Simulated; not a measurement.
# K3Cd (Fm-3m): charge-density difference against the sublattices, by script

The task is a charge-density difference against the sublattices, for K3Cd (Fm-3m).

Computed with an electronic-structure code, driven from Python. Level of theory: DFT PBEsol, plane waves, PAW.

## (1) The structure

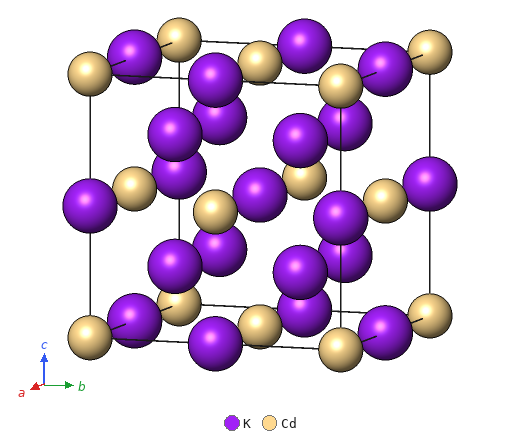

The structure that the script starts from, seen slightly off an axis (potassium purple, cadmium orange). The cell is the conventional one. Atoms on cell faces are repeated.

No structure file is read: the coordinates are typed or built in the script.

## (2) The code

drho.py reads:

```python
"""Charge transfer in K3Cd from a density difference."""

import dft as az
import numpy as np

vectors0 = np.array([
    [0.0, 4.610338, 4.610338],
    [4.610338, 0.0, 4.610338],
    [4.610338, 4.610338, 0.0],
])
sites = [
    ("K", (0.25, 0.25, 0.25)),
    ("K", (0.75, 0.75, 0.75)),
    ("K", (0.5, 0.5, 0.5)),
    ("Cd", (0.0, 0.0, 0.0)),
]


def crystal_on(cell):
    crystal = az.Crystal(lattice=az.Lattice.of(cell))
    for symbol, position in sites:
        crystal = crystal.atom(symbol, position)
    return crystal


def main() -> None:
    # same cell, cutoff and mesh for the crystal and its parts
    def solve(crystal):
        return (
            crystal.calculation()
            .functional("pbesol")
            .occupations("Fermi-Dirac", width=0.1)
            .basis(460, grid_basis="typed")
            .kpoints(5, 5, 5)
            .density()
            .run(threads=1)
        )


    whole = solve(crystal_on(vectors0))
    difference = whole.density().channels[0].density_e_per_ang3.copy()
    binding = whole.report["free_energy_ev"]
    for element in ["K", "Cd"]:
        part = az.Crystal(lattice=az.Lattice.of(vectors0))
        for symbol, position in sites:
            if symbol == element:
                part = part.atom(symbol, position)
        alone = solve(part)
        difference -= alone.density().channels[0].density_e_per_ang3
        binding -= alone.report["free_energy_ev"]
        print(f"{element} sublattice: {alone.report['n_electrons']:g} electrons, {alone.report['n_iterations']} iterations")

    voxel = abs(np.linalg.det(vectors0)) / difference.size
    print(f"energy of the crystal less its unpolarised sublattices: {binding / len(sites):.4f} eV/atom")
    print(f"net charge of the difference {difference.sum() * voxel:.5f} e, charge moved {0.5 * np.abs(difference).sum() * voxel:.3f} e")
    print(f"extremes {difference.min():.4f} and {difference.max():.4f} e/A^3")
    for (symbol, position) in sites:
        index = tuple(int(round(p * n)) % n for p, n in zip(position, difference.shape))
        print(f"  change of the pseudo-density at the grid point nearest {symbol}: {difference[index]:+.4f} e/A^3")
    profile = difference.mean(axis=(0, 1))
    print("planar mean along the third vector:", np.round(profile[:: max(len(profile) // 12, 1)], 4))


if __name__ == "__main__":
    main()
```

## (3) The input behind the calls

The package turns the script's settings into the engine's input (first run):

```yaml
crystal:
  lattice:
    - [0.0, 4.610338, 4.610338]
    - [4.610338, 0.0, 4.610338]
    - [4.610338, 4.610338, 0.0]
  atoms:
    - { symbol: K, position: [0.25, 0.25, 0.25] }
    - { symbol: K, position: [0.75, 0.75, 0.75] }
    - { symbol: K, position: [0.5, 0.5, 0.5] }
    - { symbol: Cd, position: [0.0, 0.0, 0.0] }
basis:
  ecutwfc: 460.0
  fft_grid_basis: typed
kpoints:
  mp_grid:
    grid: [5, 5, 5]
hamiltonian:
  xc: pbesol
scf:
  occupations:
    method: fermi_dirac
    width: 0.1
output:
  write_density: true
```

## (4) The run

The run is started by

```bash
python drho.py
```

The program printed:

```text
K sublattice: 27 electrons, 7 iterations
Cd sublattice: 20 electrons, 6 iterations
energy of the crystal less its unpolarised sublattices: -0.3617 eV/atom
net charge of the difference 0.00000 e, charge moved 0.288 e
extremes -0.0787 and 0.0072 e/A^3
  change of the pseudo-density at the grid point nearest K: -0.0018 e/A^3
  change of the pseudo-density at the grid point nearest K: -0.0018 e/A^3
  change of the pseudo-density at the grid point nearest K: -0.0049 e/A^3
  change of the pseudo-density at the grid point nearest Cd: -0.0787 e/A^3
planar mean along the third vector: [-0.0007 -0.0002  0.0005  0.0011  0.0004 -0.0008 -0.0014 -0.0008  0.0004
  0.0011  0.0005 -0.0002]
```

Wall time 5.6 s (1 thread of Arm Neoverse V1, shared host); peak memory 0.47 GiB.

## (5) Inputs of later runs

The engine's inputs for the other runs:

Run 2, against run 1:

```diff
@@ -10 +9,0 @@
-    - { symbol: Cd, position: [0.0, 0.0, 0.0] }
```

Run 3, against run 1:

```diff
@@ -7,3 +6,0 @@
-    - { symbol: K, position: [0.25, 0.25, 0.25] }
-    - { symbol: K, position: [0.75, 0.75, 0.75] }
-    - { symbol: K, position: [0.5, 0.5, 0.5] }
```

## (6) What each run gave

The 3 runs, in the order started:

| run | system | energy (eV/atom) | volume (Å³/atom) | SCF cycles | CPU time (s) |
| --- | --- | --- | --- | --- | --- |
| 1 | K3Cd (4 atoms) | -3182.9723 | 49.00 | 7 | 2.2 |
| 2 | K (3 atoms) | -1515.8557 | 65.33 | 7 | 1.5 |
| 3 | Cd (1 atom) | -8182.8753 | 195.99 | 6 | 1 |

Energies are free energies F = E - TS of the smeared occupations. Totals carry meaning only in balanced differences at one level of theory.

## (7) Summary of results

```
                    quantity            value
                charge moved          0.288 e
crystal less its sublattices  -0.3617 eV/atom
               runs compared                3
```

In words: All 3 runs converged (6 to 7 cycles). Caveats:
- The mesh is modest for a metal, so energies are good to some meV an atom at best, and derived values to several per cent.
- Densities and potentials on the grid are those of the valence electrons, and inside the cores they hang on the potentials used.
- This cell is a computed structure, which may not be the phase found in nature.
- The fields are smooth valence densities, so values at the nuclei aren't all-electron ones; the sublattices are artificial, unpolarised references.
